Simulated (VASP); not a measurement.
# Lattice of Ba2CaTeO6 across functionals and dispersion corrections, part 3 of 3

Which functional gives the lattice of Ba2CaTeO6 as experiment finds it, and is a dearer one worth its cost? LASPH is on for some levels and off for others; the table marks which. The start is a computed cell from the Materials Project.

VASP 6.6.1, plane waves and PAW; the level of theory is named at each step.

So far. Step 3 (Relaxation with PBEsol): It ends at 14.79 Å³/atom, -4.0 % from the start, with 0.01 GPa left. The conventional cell has a = 8.395 Å. Step 4 (Relaxation with r2SCAN): It ends at 14.97 Å³/atom, -2.8 % from the start, with 0.04 GPa left. The conventional cell has a = 8.429 Å.

## Step 5: Relaxation with r2SCAN + rVV10

This step: r2SCAN with rVV10; plane waves and PAW (Ba_sv, Ca_sv, Te, O) (VASP 6.6.1).

LUSE_VDW switches on a nonlocal correlation term for dispersion.

Contents of INCAR:

```
SYSTEM = Ba2CaTeO6
PREC = Accurate
ENCUT = 560
EDIFF = 1E-06
NELM = 100
ISMEAR = -1
SIGMA = 0.05
LREAL = .FALSE.
ALGO = Normal
METAGGA = R2SCAN
LUSE_VDW = .TRUE.
IVDW_NL = 2
BPARAM = 11.95
CPARAM = 0.0093
LASPH = .TRUE.
NBANDS = 46
LORBIT = 11
LWAVE = .FALSE.
LCHARG = .FALSE.
KPAR = 8
IBRION = 2
NSW = 60
ISIF = 3
EDIFFG = -0.01
```

Contents of POSCAR:

```
Ba2CaTeO6
1.0
    0.0000000000      4.2543230000      4.2543230000
    4.2543230000      0.0000000000      4.2543230000
    4.2543230000      4.2543230000      0.0000000000
Ba Ca Te O
2 1 1 6
Direct
    0.7500000000      0.7500000000      0.7500000000
    0.2500000000      0.2500000000      0.2500000000
    0.0000000000      0.0000000000      0.0000000000
    0.5000000000      0.5000000000      0.5000000000
    0.7299290000      0.2700710000      0.7299290000
    0.7299290000      0.2700710000      0.2700710000
    0.7299290000      0.7299290000      0.2700710000
    0.2700710000      0.2700710000      0.7299290000
    0.2700710000      0.7299290000      0.7299290000
    0.2700710000      0.7299290000      0.2700710000
```

Contents of KPOINTS:

```
Automatic mesh
0
Gamma
5 5 5
0 0 0
```

The projector-augmented-wave data sets are Ba_sv, Ca_sv, Te and O (PBE family, release 64).

Launch:

```
> mpirun -np 8 vasp_std
```

The log of the run:

```text
[banner, memory and clock lines left out]
running    8 mpi-ranks, on    1 nodes
[...]
[... a notice as in an earlier step ...]

|                                                                             |
|               ----> ADVICE to this user running VASP <----                  |
|                                                                             |
|     You have switched on vdW-DFT.                                           |
|     This routine was written and supplied by Jiri Klimes. We recommend      |
|     that you carefully read and cite the following publications:            |
|       J. Klimes, D.R. Bowler, A. Michelides                                 |
|          J. Phys.: Cond Matt. 22 022201 (2010)                              |
|       J. Klimes, D.R. Bowler, A. Michelides                                 |
|          Phys. Rev. B. 83, 195131 (2011)                                    |
|     and references therein.                                                 |
[...]
Total rVV10 correction in eV:      1.7785781    76.1673487
Total rVV10 correction in eV:      1.7785781    76.1673487
Total rVV10 correction in eV:      1.7785781    76.1673487
Total rVV10 correction in eV:      1.7785781    76.1673487
Total rVV10 correction in eV:      1.7785858    76.1673487
Total rVV10 correction in eV:      1.7785858    76.1673487
Total rVV10 correction in eV:      1.7785858    76.1673487
Total rVV10 correction in eV:      1.7785858    76.1673487
Total rVV10 correction in eV:      1.7785858    76.1673487
Total rVV10 correction in eV:      1.7785858    76.1673487
Total rVV10 correction in eV:      1.7785858    76.1673487
Total rVV10 correction in eV:      1.7785858    76.1673487
   1 F= -.14569189E+03 E0= -.14569189E+03  d E =-.145692E+03
[... from here on, the cycles between the ionic steps are left out ...]
   2 F= -.14564687E+03 E0= -.14564687E+03  d E =0.450223E-01
   3 F= -.14578984E+03 E0= -.14578984E+03  d E =-.979471E-01
   4 F= -.14578984E+03 E0= -.14578984E+03  d E =-.979422E-01
   5 F= -.14579263E+03 E0= -.14579263E+03  d E =-.279461E-02
 trial-energy change:   -0.002795  1 .order   -0.002772   -0.005801    0.000256
 step:   0.8578(harm=  0.8570)  dis= 0.00536  next Energy=  -145.792635 (dE=-0.280E-02)
 reached required accuracy - stopping structural energy minimisation
```

The job ended after 14 min (8 MPI ranks of Intel Xeon 6975P-C (Granite Rapids), shared host; peak memory 6.4 GiB).

From OUTCAR (step 5):

```text
  Total        0.0557998      0.0557998      0.0557998     -0.0000000     -0.0000000     -0.0000000
  in kB        0.6030345      0.6030345      0.6030345     -0.0000000     -0.0000000     -0.0000000
  external PRESSURE =       0.6030345 kB  Pullay stress =       0.0000000 kB

 POSITION                                       TOTAL-FORCE (eV/Angst)
 -----------------------------------------------------------------------------------
      6.30108      6.30108      6.30108         0.000000      0.000000     -0.000000
      2.10036      2.10036      2.10036         0.000000      0.000000     -0.000000
      0.00000      0.00000      0.00000         0.000000      0.000000     -0.000000
      4.20072      4.20072      4.20072         0.000000      0.000000     -0.000000
      4.20072      6.12734      4.20072         0.000000      0.000002      0.000000
      2.27410      4.20072      4.20072        -0.000002      0.000000     -0.000000
      4.20072      4.20072      6.12734         0.000000      0.000000      0.000002
      4.20072      4.20072      2.27410        -0.000000      0.000000     -0.000002
      6.12734      4.20072      4.20072         0.000002      0.000000      0.000000
      4.20072      2.27410      4.20072        -0.000000     -0.000002     -0.000000
 -----------------------------------------------------------------------------------
    total drift:                                0.000000      0.000000      0.000000

  FREE ENERGIE OF THE ION-ELECTRON SYSTEM (eV)
  ---------------------------------------------------
  free  energy   TOTEN  =      -145.7926299406 eV

  energy  without entropy=     -145.7926299405  energy(sigma->0) =     -145.79262994

[... 2 parts as in an earlier step ...]

[... 2 further parts left out ...]
[key lines of the parts left out:]
E-fermi :   3.9839
```

Step by step:

```csv
step,energy less that of the first step (eV),largest force (eV/Å),pressure (GPa),volume (Å³)
1,0.0000,0.4863,-5.04,154.00
2,0.0450,1.0281,6.40,143.46
3,-0.0979,0.1301,-0.33,149.03
4,-0.0979,0.1440,-0.23,148.94
5,-0.1007,0.0000,0.06,148.25
```

```csv
"conventional cell, symmetrised",before,after,change
a (Å),8.509,8.401,-1.3 %
b (Å),8.509,8.401,-1.3 %
c (Å),8.509,8.401,-1.3 %
volume (Å³/atom),15.40,14.83,-3.7 %
```

The relaxed structure:

```xyz
10
Lattice="0.0000 4.2007 4.2007 4.2007 0.0000 4.2007 4.2007 4.2007 0.0000" Properties=species:S:1:pos:R:3 pbc="T T T"
Ba    6.3011    6.3011    6.3011
Ba    2.1004    2.1004    2.1004
Ca    0.0000    0.0000    0.0000
Te    4.2007    4.2007    4.2007
O     4.2007    6.1273    4.2007
O     2.2741    4.2007    4.2007
O     4.2007    4.2007    6.1273
O     4.2007    4.2007    2.2741
O     6.1273    4.2007    4.2007
O     4.2007    2.2741    4.2007
```

It ends at 14.83 Å³/atom, -3.7 % from the start, with 0.06 GPa left. The conventional cell has a = 8.401 Å. Against plain r2SCAN, the dispersion term moves a by -0.3 %.

## Step 6: Relaxation with optB88-vdW

This step: optB88-vdW; plane waves and PAW (Ba_sv, Ca_sv, Te, O) (VASP 6.6.1).

optB88-vdW pairs nonlocal correlation with a B88-type exchange refitted to the binding of molecular dimers.

INCAR: that of step 5 with these lines changed.

```diff
@@ -9,7 +9,7 @@
 ALGO = Normal
-METAGGA = R2SCAN
+GGA = BO
+AGGAC = 0
 LUSE_VDW = .TRUE.
-IVDW_NL = 2
-BPARAM = 11.95
-CPARAM = 0.0093
+PARAM1 = 0.1833333333
+PARAM2 = 0.22
 LASPH = .TRUE.
```

POSCAR is that of step 5.

KPOINTS is that of step 5.

Launch:

```
> mpirun -np 8 vasp_std
```

The log of the run:

```text
[banner, memory and clock lines left out]
running    8 mpi-ranks, on    1 nodes
[...]
[... a notice as in an earlier step ...]

 [... a notice as in an earlier step ...]

 [... a notice as in an earlier step ...]

 LDA part: xc-table for (Slater+PW92), standard interpolation
 POSCAR, INCAR and KPOINTS ok, starting setup
[...]
entering main loop
       N       E                     dE             d eps       ncg     rms          rms(c)
DAV:   1     0.617661590052E+03    0.61766E+03   -0.38557E+04   920   0.158E+03
DAV:   2    -0.147903645685E+02   -0.63245E+03   -0.61545E+03  1264   0.358E+02
DAV:   3    -0.554359168945E+02   -0.40646E+02   -0.40452E+02  1162   0.978E+01
DAV:   4    -0.567001482881E+02   -0.12642E+01   -0.12623E+01  1512   0.143E+01
[...]
DAV:  13    -0.453556847241E+02    0.41242E-05   -0.30388E-05  1282   0.278E-02    0.180E-02
DAV:  14    -0.453556860522E+02   -0.13281E-05   -0.67526E-06  1112   0.135E-02    0.382E-03
DAV:  15    -0.453556862830E+02   -0.23077E-06   -0.44347E-07   630   0.372E-03
   1 F= -.45355686E+02 E0= -.45355686E+02  d E =-.453557E+02
[... from here on, the cycles between the ionic steps are left out ...]
   2 F= -.45367727E+02 E0= -.45367727E+02  d E =-.120411E-01
   3 F= -.45368279E+02 E0= -.45368279E+02  d E =-.125927E-01
   4 F= -.45368747E+02 E0= -.45368747E+02  d E =-.468365E-03
   5 F= -.45369251E+02 E0= -.45369251E+02  d E =-.972026E-03
[...]
reached required accuracy - stopping structural energy minimisation
```

Wall time 11 min (8 MPI ranks); peak memory 7.2 GiB.

From OUTCAR (step 6):

```text
  Total       -0.0015644     -0.0015644     -0.0015644      0.0000000     -0.0000000     -0.0000000
  in kB       -0.0165177     -0.0165177     -0.0165177      0.0000000     -0.0000000     -0.0000000
  external PRESSURE =      -0.0165177 kB  Pullay stress =       0.0000000 kB

 POSITION                                       TOTAL-FORCE (eV/Angst)
 -----------------------------------------------------------------------------------
      6.35015      6.35015      6.35015        -0.000000      0.000000      0.000000
      2.11672      2.11672      2.11672         0.000000      0.000000      0.000000
      0.00000      0.00000      0.00000         0.000000      0.000000      0.000000
      4.23343      4.23343      4.23343         0.000000      0.000000      0.000000
      4.23343      6.18922      4.23343         0.000000      0.000295      0.000000
      2.27764      4.23343      4.23343        -0.000295      0.000000      0.000000
      4.23343      4.23343      6.18922         0.000000      0.000000      0.000295
      4.23343      4.23343      2.27764         0.000000      0.000000     -0.000295
      6.18922      4.23343      4.23343         0.000295      0.000000      0.000000
      4.23343      2.27764      4.23343         0.000000     -0.000295      0.000000
 -----------------------------------------------------------------------------------
    total drift:                               -0.000000     -0.000000     -0.000000

  FREE ENERGIE OF THE ION-ELECTRON SYSTEM (eV)
  ---------------------------------------------------
  free  energy   TOTEN  =       -45.3692509605 eV

  energy  without entropy=      -45.3692509605  energy(sigma->0) =      -45.36925096

[... 2 parts as in an earlier step ...]

[... 2 further parts left out ...]
[key lines of the parts left out:]
E-fermi :   4.0930
```

It ends at 15.17 Å³/atom, -1.5 % from the start, with 0.00 GPa left. The conventional cell has a = 8.467 Å.

## Step 7: Relaxation with r2SCAN + D4

This step: r2SCAN with D4; plane waves and PAW (Ba_sv, Ca_sv, Te, O) (VASP 6.6.1).

A dispersion term adds the long-range attraction that semilocal functionals lack. D4 lets the coefficients depend on atomic charges too.

INCAR: that of step 6 with these lines changed.

```diff
@@ -9,7 +9,8 @@
 ALGO = Normal
-GGA = BO
-AGGAC = 0
-LUSE_VDW = .TRUE.
-PARAM1 = 0.1833333333
-PARAM2 = 0.22
+METAGGA = R2SCAN
+IVDW = 13
+VDW_S6 = 1
+VDW_S8 = 0.6018749
+VDW_A1 = 0.51559235
+VDW_A2 = 5.77342911
 LASPH = .TRUE.
```

POSCAR is that of step 6.

KPOINTS is that of step 6.

Launch:

```
> mpirun -np 8 vasp_std
```

The log of the run:

```text
[... set-up lines as in an earlier step ...]
 entering main loop
       N       E                     dE             d eps       ncg     rms          rms(c)
[... 16 cycles as in an earlier step ...]
   1 F= -.14825575E+03 E0= -.14825575E+03  d E =-.148256E+03
[...]
2 F= -.14821240E+03 E0= -.14821240E+03  d E =0.433429E-01
[...]
3 F= -.14834757E+03 E0= -.14834757E+03  d E =-.918202E-01
[...]
4 F= -.14834756E+03 E0= -.14834756E+03  d E =-.918142E-01
[...]
5 F= -.14834952E+03 E0= -.14834952E+03  d E =-.195897E-02
 trial-energy change:   -0.001959  1 .order   -0.001927   -0.003950    0.000097
 step:   0.8742(harm=  0.8733)  dis= 0.00444  next Energy=  -148.349520 (dE=-0.196E-02)
 reached required accuracy - stopping structural energy minimisation
```

Elapsed: 3.6 min, on 8 MPI ranks; peak memory 3.4 GiB.

Parts of OUTCAR (step 7):

```text
  Edisp (eV):   -0.81036

  Total       0.05199     0.05199     0.05199     0.00000    -0.00000     0.00000
  in kB       0.56055     0.56055     0.56055     0.00000    -0.00000     0.00000
  external pressure =        0.56 kB  Pullay stress =        0.00 kB

 POSITION                                       TOTAL-FORCE (eV/Angst)
 -----------------------------------------------------------------------------------
      6.30606      6.30606      6.30606         0.000000      0.000000      0.000000
      2.10202      2.10202      2.10202         0.000000      0.000000     -0.000000
      0.00000      0.00000      0.00000         0.000000      0.000000     -0.000000
      4.20404      4.20404      4.20404         0.000000      0.000000     -0.000000
      4.20404      6.13055      4.20404         0.000000      0.003914      0.000000
      2.27752      4.20404      4.20404        -0.003914      0.000000      0.000000
      4.20404      4.20404      6.13055         0.000000      0.000000      0.003914
      4.20404      4.20404      2.27752         0.000000      0.000000     -0.003914
      6.13055      4.20404      4.20404         0.003914      0.000000      0.000000
      4.20404      2.27752      4.20404         0.000000     -0.003914      0.000000
 -----------------------------------------------------------------------------------
    total drift:                               -0.000000     -0.000000     -0.000000

  FREE ENERGIE OF THE ION-ELECTRON SYSTEM (eV)
  ---------------------------------------------------
  free  energy   TOTEN  =      -148.3495191091 eV

  energy  without entropy=     -148.3495191091  energy(sigma->0) =     -148.34951911

[... 2 parts as in an earlier step ...]

[... 2 further parts left out ...]
[key lines of the parts left out:]
E-fermi :   4.1449
```

It ends at 14.86 Å³/atom, -3.5 % from the start, with 0.06 GPa left. The conventional cell has a = 8.408 Å. Against plain r2SCAN, the dispersion term moves a by -0.3 %.

## Step 8: Relaxation with BLYP + D3(BJ)

This step: BLYP with D3(BJ); plane waves and PAW (Ba_sv, Ca_sv, Te, O) (VASP 6.6.1).

BLYP comes from molecular chemistry and underbinds dense solids. D3 with Becke-Johnson damping keeps a finite attraction at short range.

INCAR: that of step 7 with these lines changed.

```diff
@@ -9,9 +9,12 @@
 ALGO = Normal
-METAGGA = R2SCAN
-IVDW = 13
+GGA = B5
+ALDAX = 1
+AGGAX = 1
+AGGAC = 1
+ALDAC = 0
+IVDW = 12
 VDW_S6 = 1
-VDW_S8 = 0.6018749
-VDW_A1 = 0.51559235
-VDW_A2 = 5.77342911
-LASPH = .TRUE.
+VDW_S8 = 2.6996
+VDW_A1 = 0.4298
+VDW_A2 = 4.2359
 NBANDS = 46
```

POSCAR is that of step 7.

KPOINTS is that of step 7.

Launch:

```
> mpirun -np 8 vasp_std
```

The log of the run:

```text
[banner, memory and clock lines left out]
running    8 mpi-ranks, on    1 nodes
[...]
[... a notice as in an earlier step ...]

 [... a notice as in an earlier step ...]

 LDA part: xc-table for (Slater(with rela. corr.)+VWN5), standard interpolation
 POSCAR, INCAR and KPOINTS ok, starting setup
[...]
entering main loop
       N       E                     dE             d eps       ncg     rms          rms(c)
DAV:   1     0.605934887907E+03    0.60593E+03   -0.38622E+04   920   0.158E+03
DAV:   2    -0.292051305957E+02   -0.63514E+03   -0.61809E+03  1264   0.359E+02
DAV:   3    -0.697857575070E+02   -0.40581E+02   -0.40394E+02  1178   0.979E+01
DAV:   4    -0.710446876943E+02   -0.12589E+01   -0.12572E+01  1528   0.143E+01
[...]
DAV:  12    -0.588000567505E+02   -0.80770E-04   -0.24446E-04  1112   0.916E-02    0.268E-02
DAV:  13    -0.588000528000E+02    0.39505E-05   -0.25874E-05  1122   0.268E-02    0.134E-02
DAV:  14    -0.588000536836E+02   -0.88363E-06   -0.34821E-06   976   0.949E-03
   1 F= -.64193328E+02 E0= -.64193328E+02  d E =-.641933E+02
[... from here on, the cycles between the ionic steps are left out ...]
   2 F= -.64209059E+02 E0= -.64209059E+02  d E =-.157316E-01
   3 F= -.64209182E+02 E0= -.64209182E+02  d E =-.158540E-01
   4 F= -.64209210E+02 E0= -.64209210E+02  d E =-.280912E-04
   5 F= -.64209587E+02 E0= -.64209587E+02  d E =-.404883E-03
[...]
reached required accuracy - stopping structural energy minimisation
```

It took 2.1 min on 8 MPI ranks; peak memory 3.3 GiB.

OUTCAR, selected parts (step 8):

```text
 Edisp (eV)   -5.46764

 Edisp (eV)   -5.47313

  Total      -0.00044    -0.00044    -0.00044     0.00000     0.00000    -0.00000
  in kB      -0.00464    -0.00464    -0.00464     0.00000     0.00000    -0.00000
  external pressure =       -0.00 kB  Pullay stress =        0.00 kB

 POSITION                                       TOTAL-FORCE (eV/Angst)
 -----------------------------------------------------------------------------------
      6.34899      6.34899      6.34899        -0.000000     -0.000000     -0.000000
      2.11633      2.11633      2.11633         0.000000      0.000000      0.000000
      0.00000      0.00000      0.00000        -0.000000     -0.000000     -0.000000
      4.23266      4.23266      4.23266         0.000000      0.000000     -0.000000
      4.23266      6.19005      4.23266         0.000000      0.000757      0.000000
      2.27528      4.23266      4.23266        -0.000757      0.000000     -0.000000
      4.23266      4.23266      6.19005         0.000000      0.000000      0.000757
      4.23266      4.23266      2.27528         0.000000      0.000000     -0.000757
      6.19005      4.23266      4.23266         0.000757      0.000000      0.000000
      4.23266      2.27528      4.23266         0.000000     -0.000757     -0.000000
 -----------------------------------------------------------------------------------
    total drift:                                0.000000      0.000000     -0.000000

  FREE ENERGIE OF THE ION-ELECTRON SYSTEM (eV)
  ---------------------------------------------------
  free  energy   TOTEN  =       -64.2095865813 eV

  energy  without entropy=      -64.2095865813  energy(sigma->0) =      -64.20958658

[... 2 parts as in an earlier step ...]

[... 2 further parts left out ...]
[key lines of the parts left out:]
E-fermi :   4.6383
```

It ends at 15.17 Å³/atom, -1.5 % from the start, with 0.00 GPa left. The conventional cell has a = 8.465 Å.

## Step 9: The cells as a table

This step: relaxed cells at several levels; plane waves and PAW (VASP 6.6.1).

No new run; the numbers come from the runs before.

Lengths are those of the conventional cell; cost is the wall time of each run, as given at its step, times its ranks, without the set-up around it; LASPH differs between rows, which moves results and costs too. Results by level, by row:

```csv
level,volume (Å³/atom),change from the start (%),a (Å),cost (core minutes),LASPH
LDA,14.38,-6.6,8.316,9.6,off
PBEsol,14.79,-4,8.395,9.87,off
r2SCAN,14.97,-2.8,8.429,28.3,on
r2SCAN + rVV10,14.83,-3.7,8.401,116,on
optB88-vdW,15.17,-1.5,8.467,84.7,on
r2SCAN + D4,14.86,-3.5,8.408,28.9,on
BLYP + D3(BJ),15.17,-1.5,8.465,16.8,off
```

## Step 10: Results

| Item | Value |
| --- | --- |
| volume, LDA | 14.38 Å³/atom |
| volume, PBEsol | 14.79 Å³/atom |
| volume, r2SCAN | 14.97 Å³/atom |
| volume, r2SCAN + rVV10 | 14.83 Å³/atom |
| volume, optB88-vdW | 15.17 Å³/atom |
| volume, r2SCAN + D4 | 14.86 Å³/atom |
| volume, BLYP + D3(BJ) | 15.17 Å³/atom |

**Reading.** For Ba2CaTeO6 the levels give volumes between 14.38 Å³/atom (LDA) and 15.17 Å³/atom (optB88-vdW), a spread of 5.6 %, while the cost of the finished runs spans a factor of 12. Within 1 % of experiment on every length: LDA, PBEsol, r2SCAN, r2SCAN + rVV10 and r2SCAN + D4. The nearest, LDA, is among the cheap ones. Thermal and zero-point expansion, often some tenths of a per cent in length, bear on this order: with the measured lengths lowered by an assumed 0.4 % the nearest is still LDA. The costs hold the number of ionic steps as well as the price of the functional. Adding rVV10 to r2SCAN changes the volume by -1.0 % (a by -0.3 %). Adding D4 to r2SCAN changes the volume by -0.8 % (a by -0.3 %). Within 0.02 Å all end in space group Fm-3m; the runs can't lower the symmetry of the start. LASPH is on for some levels and off for others, so differences between them are not the functional's alone. Each is a single relaxation on the plane waves of the start cell, so larger changes of volume carry a basis-set error that was not tested here.

Comparison with the measured values:

| quantity | measured | LDA | PBEsol | r2SCAN | r2SCAN + rVV10 | optB88-vdW | r2SCAN + D4 | BLYP + D3(BJ) |
| --- | --- | --- | --- | --- | --- | --- | --- | --- |
| lattice constant a (Å) | 8.3536 | 8.316 (-0.5 %) | 8.395 (+0.5 %) | 8.429 (+0.9 %) | 8.401 (+0.6 %) | 8.467 (+1.4 %) | 8.408 (+0.7 %) | 8.465 (+1.3 %) |

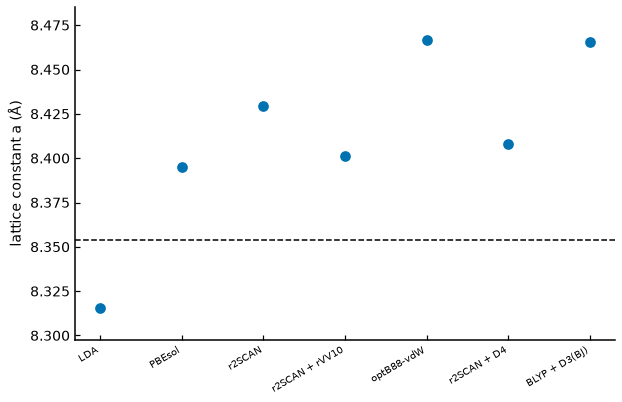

The lattice constant a by level; the dashed line is the measured value.

Measured values from pmc:6038633 (2018).

Verdict: For the lattice constant a, of the levels listed nearest comes LDA (-0.5 %, good agreement) and farthest optB88-vdW (+1.4 %, fair agreement). The grades are ours: good and fair within 0.7 and 1.5 % for the lattice constant a. Zero-point motion and thermal expansion (measured at up to 293 K) are not in the computed lattice constants.

[Lines on the potential files, build, host, timing and source positions are cut from VASP's logs without a mark.]

[Logs are printed without paths, hosts, clocks, repeated set-up lines and the standing remarks that a program may print on its own settings, such as how far it seeks lower states.]

[Hosts, paths, dates, database ids (printed as entryN), source tags and the programs' standing remarks are cut or masked in the printed files.]

[A measured line is paired with the nearest computed mode of its activity, which favours agreement.]

[In band tables of VASP the shares of atoms and orbitals are scaled to a sum of 1 inside the atoms' spheres.]
